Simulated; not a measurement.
# Heat capacity of AgCl from its phonons

AgCl in the cubic space group Fm3̄m, with a = 5.612 Å. The phonons behind the curve were computed with PBE by linear response on a 4 × 4 × 4 mesh of wavevectors (a plane-wave cutoff of 420 eV and 8 × 8 × 8 k-points), at the computed lattice constants.

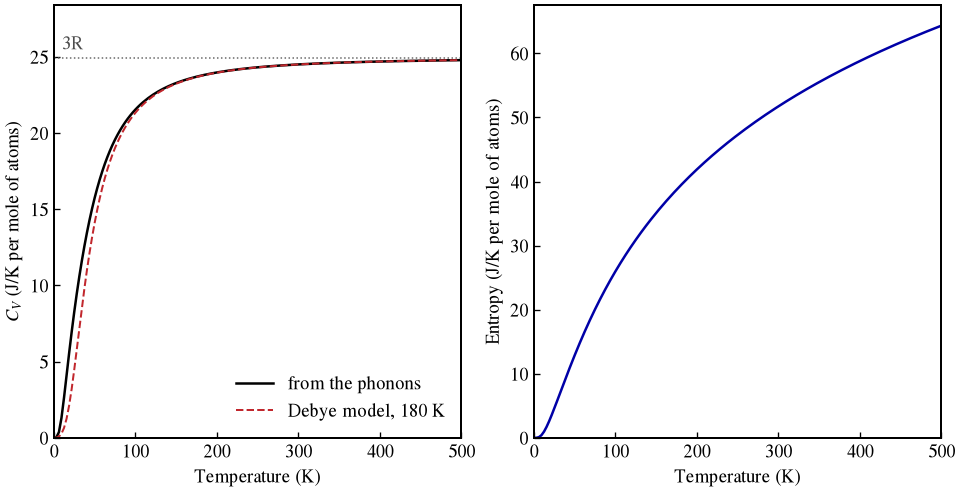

At 300 K the heat capacity is 24.5 J/K per mole of atoms, 98 % of the classical 3R = 24.9. It passes half of the classical value at 37 K. The highest phonon frequency is 178 cm⁻¹, which corresponds to 257 K: far below that temperature the stiffest modes are hardly excited. The dashed line is a Debye model with 180 K, taken from the second moment of the spectrum. It departs most near 25 K, where it is 3.8 J/K lower than the sum over the computed modes. The vibrational entropy at 300 K is 51.7 J/K per mole of atoms. All of this is harmonic, at constant volume.

Run time: 1.7 min on 4 threads of Arm Neoverse V1, shared host (DFPT phonons, PBE, AgCl, 2 atoms, k-mesh 8×8×8, cutoff 420 eV, q-mesh 4×4×4).
